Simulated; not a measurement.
**Band-structure calculation of NbRh**

The run: band-structure calculation of NbRh (2 atoms in the cell). Method and program: DFT PBE, spin-orbit coupling, plane waves, PAW.

The structure derives from an entry of the Crystallography Open Database.

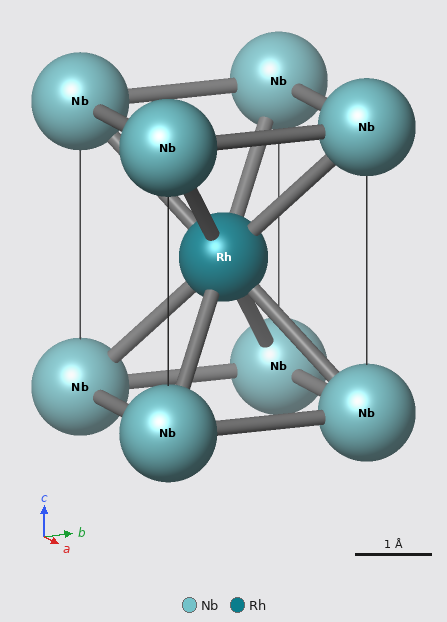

**Figure 1.** The structure as given in the input (ball-and-stick view of the cell of the calculation, seen slightly off an axis). Near neighbours in the crystal (not all of them lie inside the picture): Nb has 4 Nb at 2.86 Å and 8 Rh at 2.80 Å; Rh has 8 Nb at 2.80 Å and 4 Rh at 2.86 Å.

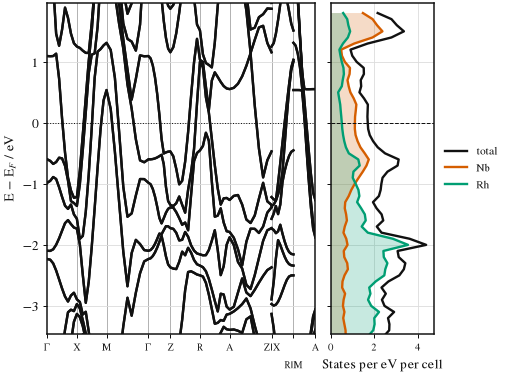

**Figure 2.** Band structure along Γ–X–M–Γ–Z–R–A–Z|X–R|M–A and density of states (projected on Löwdin-orthogonalised atomic shells), with energies from the Fermi level. Bands cross the Fermi level: a metal at this level of theory.

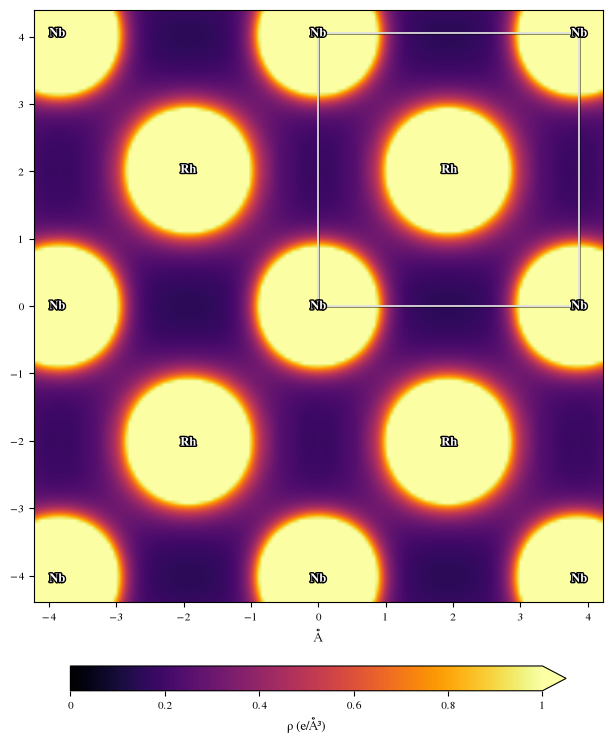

**Figure 3.** Valence electron density on the (110) plane of the conventional cell. Atoms in the plane: Nb and Rh. Nb–Rh (2.80 Å): ρ at the midpoint is about 0.31 e/Å³. Away from the nuclei the density in this plane falls to 0.15 e/Å³ at its lowest. The fields are those of the smooth PAW valence density.

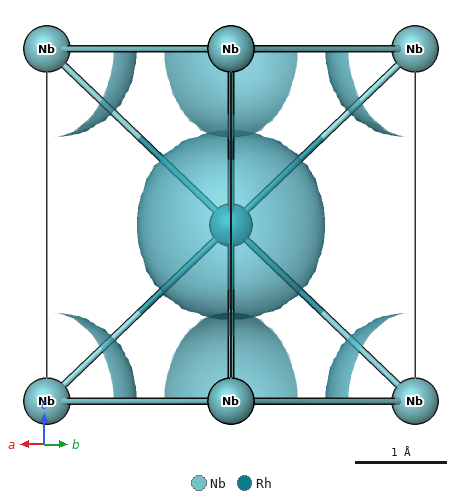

**Figure 4.** Isosurface of the valence charge density (pseudo) at 0.6 e/Å³ (cyan), seen along [110]. Sticks mark near contacts. The outline is the cell set on symmetry axes. At this value the density breaks into separate islands; it holds about 75 % of the electrons treated as valence (semicore included). It is pinched off along the Nb–Rh (2.80 Å), Nb–Nb (2.86 Å) and Rh–Rh (2.86 Å) contacts. On the grid the lowest density along these lines, outside the cores, is 0.31 e/Å³ (Nb–Rh, 2.80 Å), 0.3 e/Å³ (Nb–Nb, 2.86 Å) and 0.3 e/Å³ (Rh–Rh, 2.86 Å).

The input and output of the run follow.

## Input
```yaml
crystal:
  lattice:
    - [2.8630154157, 0.0, 0.0]
    - [0.0, 2.8630154157, 0.0]
    - [0.0, 0.0, 3.8735867308]
  atoms:
    - { symbol: Nb, position: [0.0, 0.0, 0.0] }
    - { symbol: Rh, position: [0.5, 0.5, 0.5] }
basis:
  ecutwfc: 420
kpoints:
  mp_grid: { grid: [14, 14, 12] }
  band_path:
    path:
      - [[0.0, 0.0, 0.0], [0.0, 0.5, 0.0], [0.5, 0.5, 0.0], [0.0, 0.0, 0.0], [0.0, 0.0, 0.5], [0.0, 0.5, 0.5], [0.5, 0.5, 0.5], [0.0, 0.0, 0.5]]
      - [[0.0, 0.5, 0.0], [0.0, 0.5, 0.5]]
      - [[0.5, 0.5, 0.0], [0.5, 0.5, 0.5]]
    npoints: 10
hamiltonian:
  xc: pbe
scf:
  occupations: { method: gaussian, width: 0.1 }
output:
  forces: true
  stress: true
  eigenvalues: true
  populations: true
  dos: { projected: true, de: 0.02 }
  bader: false
  write_density: true
  write_potential: true
  elf: true
  volumetric_format: npy
magnetization:
  noncollinear: true
  spin_orbit: true
```

Run as:
```bash
dft run input.yaml --threads 1 --pin off --max-ram 2560MiB --backend cpu --events-out ev --progress --plain --runs-dir out
```

## The program's output
```
Engine: dft, x86_64-unknown-linux-gnu
Pseudopotentials: kind: paw_fr
Pseudopotential: Nb, paw_fr, valence charge 13, recommended cutoff 420 eV (normal), Nb.paw#standard-fr
Pseudopotential: Rh, paw_fr, valence charge 17, recommended cutoff 420 eV (normal), Rh.paw#standard-fr
Functional definition: PBE
  parameter kappa = 0.804
  parameter beta = 0.06672455060314922
  exchange = pbe_x(kappa = kappa, mu = beta*pi^2/3)
  correlation = pbe_c(beta = beta)
non-collinear run that drives no moment, with spin-orbit: no starting moment large enough to seed its density (crystal.atoms[].spin), no starting occupations that ask for one, no magnetisation constraint and no magnetic field, so the semilocal B_xc is pinned to zero
Crystal: 2 atoms, lattice volume = 31.751 Å³
Basis set: ecut = 420 eV, 625 PW (Γ), exchange–correlation on 40×40×54 points (8 copies of the dense FFT grid, shifted against one another)
Bands: 38, of which v1, the nominal top of the filled ones, is band 30 counted from 1 (29 counted from 0)
Symmetry: 16 space group operations + 16 with time reversal
Magnetic group: BNS 123.340 (UNI 1000), of the structure as read, at distance tolerance 3.2e-5 Å
k-points: 252 of 2352
Projection manifold: j_resolved (fully-relativistic pseudo-atomic orbitals)
Non-local potential: Nb, projectors of the file, l = 0: 3, l = 1: 4, l = 2: 4, l = 3: 2
Non-local potential: Rh, projectors of the file, l = 0: 3, l = 1: 4, l = 2: 4, l = 3: 2
PAW form: soft (Blöchl's): semilocal exchange-correlation on the pseudo side does not see the compensation charge
PAW one-centre angular grid: Nb, 590 points (default); XC on 64 Gauss nodes
PAW one-centre angular grid: Rh, 590 points (default); XC on 96 Gauss nodes
Initial density: superposition of atomic densities (chi_scale 0.1, normalization cell, long waves kept (reshape's long-wave potential 0.00 eV rms))
Initial wavefunctions: pseudopotential atomic-orbital guess
Functional: x = pbe(κ = 0.804, μ = 0.2195149727645171), c = pbe(β = 0.06672455060314922)
SCF iter   1: F=—  HF=-10961.797161 eV  |F-HF|=—  |Δ(HF+E_count)|=         —  Δρ=2.23e-1  dr2=2.50e1  dr2_m=0.00e0 (ungated)  ethr=3.10e-3  |M|=0.00e0 ∫|m|=0.00e0 μB  |m|>n=0.0e0 m-floor=0.0e0 τ_xc=0.0e0  β_m=0.30  ⟨swp⟩=7.2  Hψ=22111  notcnv=0
preconditioner: auto → none  [metal: Δε(μ)=0.008 eV  Ē_g=4.972 eV  σ=0.100 eV  W_gap=0.05  n_scr=6 (ndim 8)  ℏωp=24.7 eV  f_vac=0.000  D(μ)=1.69/eV (n_scr^D=18)  sad-step TF]
SCF iter   2: F=—  HF=-10959.087751 eV  |F-HF|=—  |Δ(HF+E_count)|=    2.71e0  Δρ=6.07e-2  dr2=1.02e0  dr2_m=0.00e0 (ungated)  ethr=3.10e-3  |M|=0.00e0 ∫|m|=0.00e0 μB  |m|>n=0.0e0 m-floor=0.0e0 τ_xc=0.0e0  β_m=0.32  ⟨swp⟩=2.4  Hψ=9881  notcnv=0  defer=676
SCF iter   3: F=—  HF=-10958.850084 eV  |F-HF|=—  |Δ(HF+E_count)|=   2.38e-1  Δρ=3.43e-2  dr2=2.90e-1  dr2_m=0.00e0 (ungated)  ethr=3.10e-3  |M|=0.00e0 ∫|m|=0.00e0 μB  |m|>n=0.0e0 m-floor=0.0e0 τ_xc=0.0e0  β_m=0.40  ⟨swp⟩=2.6  Hψ=8178  notcnv=0  defer=686
SCF iter   4: F=—  HF=-10958.824545 eV  |F-HF|=—  |Δ(HF+E_count)|=   2.55e-2  Δρ=1.54e-2  dr2=5.32e-2  dr2_m=0.00e0 (ungated)  ethr=9.66e-4  |M|=0.00e0 ∫|m|=0.00e0 μB  |m|>n=0.0e0 m-floor=0.0e0 τ_xc=0.0e0  β_m=0.52  ⟨swp⟩=2.1  Hψ=6838  notcnv=0  defer=686
SCF iter   5: F=—  HF=-10958.831376 eV  |F-HF|=—  |Δ(HF+E_count)|=   6.83e-3  Δρ=5.07e-3  dr2=1.12e-2  dr2_m=0.00e0 (ungated)  ethr=1.77e-4  |M|=0.00e0 ∫|m|=0.00e0 μB  |m|>n=0.0e0 m-floor=0.0e0 τ_xc=0.0e0  β_m=0.58  ⟨swp⟩=1.1  Hψ=5422  notcnv=0  defer=674
SCF iter   6: F=—  HF=-10958.830766 eV  |F-HF|=—  |Δ(HF+E_count)|=   6.10e-4  Δρ=1.09e-3  dr2=1.31e-4  dr2_m=0.00e0 (ungated)  ethr=3.74e-5  |M|=0.00e0 ∫|m|=0.00e0 μB  |m|>n=0.0e0 m-floor=0.0e0 τ_xc=0.0e0  β_m=0.70  ⟨swp⟩=1.9  Hψ=4990  notcnv=0  defer=674
SCF iter   7: F=—  HF=-10958.830772 eV  |F-HF|=—  |Δ(HF+E_count)|=   6.07e-6  Δρ=3.41e-4  dr2=3.86e-5  dr2_m=0.00e0 (ungated)  ethr=4.38e-7  |M|=0.00e0 ∫|m|=0.00e0 μB  |m|>n=0.0e0 m-floor=0.0e0 τ_xc=0.0e0  β_m=0.69  ⟨swp⟩=1.8  Hψ=6364  notcnv=0  defer=674
SCF iter   8: F=—  HF=-10958.830766 eV  |F-HF|=—  |Δ(HF+E_count)|=   6.13e-6  Δρ=2.99e-5  dr2=2.16e-7  dr2_m=0.00e0 (ungated)  ethr=1.29e-7  |M|=0.00e0 ∫|m|=0.00e0 μB  |m|>n=0.0e0 m-floor=0.0e0 τ_xc=0.0e0  β_m=0.72  ⟨swp⟩=1.9  Hψ=5189  notcnv=0  defer=674
SCF iter   9: F=-10958.830766 eV  HF=-10958.830766 eV  |F-HF|=2.68e-9  |Δ(HF+E_count)|=   4.28e-8  Δρ=5.51e-6  dr2=5.20e-9  dr2_m=0.00e0 (ungated)  ethr=3.33e-10  |M|=0.00e0 ∫|m|=0.00e0 μB  |m|>n=0.0e0 m-floor=0.0e0 τ_xc=0.0e0  ⟨swp⟩=12.3  Hψ=30918  notcnv=0
SCF 1 converged in 9 iterations: F = -10958.830766 eV  dr2 = 5.20e-9
  greatest PAW one-centre occupation: 1.000 electrons in one spin orbital (limit 2), on the Rh atom at site 1 (counted from 0), in its partial waves of l = 0
NSCF: frozen V_eff on 93 k-points
SCF converged after 9 iterations
Magnetization: |M| = 0.0000 μB,  M = (+0.0000, +0.0000, +0.0000) μB
Absolute magnetization: 0.0000 μB (∫|m|)
  site 0: m = (+0.0000, +0.0000, +0.0000) μB, |m| = 0.0000 μB  (R = 1.16 Å)
  site 1: m = (+0.0000, +0.0000, +0.0000) μB, |m| = 0.0000 μB  (R = 1.16 Å)
Free energy (F): -10958.830766 eV
Harris-Foulkes:  -10958.830766 eV  (|F-HF|=2.68e-9)
Internal energy: -10958.821194 eV  (E = F + TS)
E sigma→0 (E₀):  -10958.825980 eV
Entropy (-TS):   -0.009572 eV (-4.786 meV/atom)
Fermi energy:    19.910919 eV
--- Per-component energies (eV) ---
  E_band       = -170.775501
  E_kinetic    = 968.070836
  E_local      = -2423.245866  (includes V_loc(G=0)·N_el)
  E_nonlocal   = 472.020869
  E_hartree    = 841.400642
  E_xc         = -398.047806
  E_vxc        = -492.323299  (∫ρ·V_xc dr)
  E_paw        = -6662.118092  (= ΣΔE_a)
  E_vpaw       = -378.103860  (= ΣTr[D̂ρ^β])
  E_aug_tail   = 0.000887  (compensation charges beyond the density's cutoff)
  E_ewald      = -3756.902665
  E_smearing   = -0.009572  (= −TS)
  E_closure    = 0.000000  (closes the sum)
  Σ components = -10958.830766   (vs F -10958.830766, Δ=0.00e0)
--- Forces (eV/Å), atoms counted from 1 ---
  atom   1  Nb     0.00000000     0.00000000     0.00000000
  atom   2  Rh     0.00000000    -0.00000000    -0.00000000
  max |Σ_I F_I| component: 6.19e-29 eV/Å
--- Stress (GPa, compression-positive) ---
        0.048360      -0.000000       0.000000
       -0.000000       0.048360      -0.000000
        0.000000      -0.000000      -0.018228
  P = ⅓ Tr σ = 0.0262 GPa (0.262 kbar)
--- Band table (eV; the first three rows and the last of 252) ---
  k-point 0: bands = ["-58.4927", "-58.4927", "-34.9851", "-34.9851", "-29.0353", "-29.0353", "-25.1819", "-25.1819", "-25.0424", "-25.0424", "-12.2272", "-12.2272", "-10.2060", "-10.2060", "-9.8755", "-9.8755", "12.9641", "12.9641", "14.6303", "14.6303", "15.1206", "15.1206", "17.6787", "17.6787", "17.8141", "17.8141", "18.9293", "18.9293", "19.3125", "19.3125", "21.0055", "21.0055", "23.8253", "23.8253", "23.9312", "23.9312", "24.0893", "24.0893"]
  k-point 1: bands = ["-58.4926", "-58.4926", "-34.9853", "-34.9853", "-29.0350", "-29.0350", "-25.1815", "-25.1815", "-25.0423", "-25.0423", "-12.2295", "-12.2295", "-10.2097", "-10.2097", "-9.8759", "-9.8759", "13.0626", "13.0626", "14.6870", "14.6870", "15.1597", "15.1597", "17.7130", "17.7130", "17.8499", "17.8499", "18.8579", "18.8579", "19.3156", "19.3156", "20.8979", "20.8979", "23.6467", "23.6467", "23.7852", "23.7852", "23.8511", "23.8511"]
  k-point 2: bands = ["-58.4926", "-58.4926", "-34.9860", "-34.9860", "-29.0343", "-29.0343", "-25.1802", "-25.1802", "-25.0421", "-25.0421", "-12.2357", "-12.2357", "-10.2200", "-10.2200", "-9.8772", "-9.8772", "13.3504", "13.3504", "14.8483", "14.8483", "15.2740", "15.2740", "17.8117", "17.8117", "17.9521", "17.9521", "18.6505", "18.6505", "19.3327", "19.3327", "20.5743", "20.5743", "23.1142", "23.1142", "23.3300", "23.3300", "23.3902", "23.3902"]
  k-point 251: bands = ["-58.4590", "-58.4590", "-34.7769", "-34.7769", "-29.1239", "-29.1239", "-25.2442", "-25.2442", "-25.2207", "-25.2207", "-12.6511", "-12.6511", "-10.7227", "-10.7227", "-10.4025", "-10.4025", "15.9299", "15.9299", "16.5182", "16.5182", "16.7799", "16.7799", "16.8514", "16.8514", "18.0351", "18.0351", "18.1217", "18.1217", "18.6468", "18.6468", "20.4638", "20.4638", "22.5270", "22.5270", "25.7390", "25.7390", "28.3845", "28.3845"]
--- Löwdin populations: 2 sites ---
  site symbol       q [e]
     0     Nb     12.9378
     1     Rh     16.8984
  spilling = 0.005461 (of n_electrons = 30.000000)
```

## File populations.tsv
```
# site	symbol	l	j	q
# orbitals = lowdin
# n_electrons = 30.000000
# spilling = 0.005461
0	Nb	0_4S	0.5	1.915365
0	Nb	0_5S	0.5	0.792662
0	Nb	1_4P	0.5	1.994369
0	Nb	1_4P	1.5	3.986804
0	Nb	2_4D	1.5	1.744992
0	Nb	2_4D	2.5	2.503600
1	Rh	0_4S	0.5	1.982979
1	Rh	0_5S	0.5	0.723644
1	Rh	1_4P	0.5	1.996469
1	Rh	1_4P	1.5	3.991732
1	Rh	2_4D	1.5	3.357123
1	Rh	2_4D	2.5	4.846435
```

## Results in brief

```csv
quantity,value
outcome,converged
space group (tolerance 0.01 Å),P4/mmm (123)
electrons treated,30
free energy,−10958.8308 eV
Fermi energy,19.911 eV
gap on the k-point mesh,none (metallic)
net moment of the cell,0.00 μB
integrated absolute moment,0.00 μB
pressure,0.03 GPa
largest force (length of the vector),under 0.001 eV/Å
hardware,"1 thread of Intel Xeon (Sapphire Rapids), 256 GiB of memory available, shared host"
wall time,59 s
peak memory,0.83 GiB
```
